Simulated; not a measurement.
# Soft modes of SnSb

SnSb, cubic, space group Pm3̄m (No. 221), a = 3.740 Å. Frequencies computed with PBEsol by density-functional perturbation theory on 4 × 4 × 4 wavevectors, at the computed lattice constants.

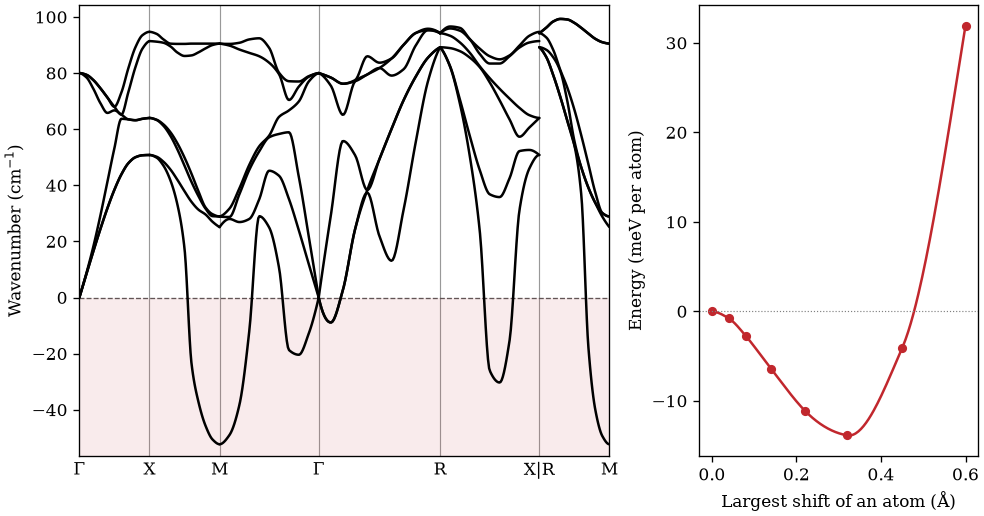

What lies below zero in the plot are imaginary frequencies. Two branches dip below zero; the softest mode has 52.3i cm⁻¹, at M. A static lattice of this kind isn't a minimum of the energy with PBEsol: displacing the atoms along the softest mode lowers it. In it Sb has 100 % of the kinetic energy. The right-hand panel shows the energy as the atoms are moved along this pattern in the fixed cell: it falls to −13.9 meV per atom at a shift of about 0.32 Å and then rises again, one side of a double well. Interpolated over the whole Brillouin zone, roughly 6 % of the modes are imaginary. Whether the structure survives at higher temperature isn't settled by this: that takes anharmonic calculations.

The structure is taken as given: this run doesn't tell whether it is the form that the compound takes at room conditions.

Measured cost: 7.2 min on 4 threads of Arm Neoverse V1, shared host (DFPT phonons, PBEsol, SnSb, 2 atoms, k-mesh 12×12×12, cutoff 420 eV, q-mesh 4×4×4).
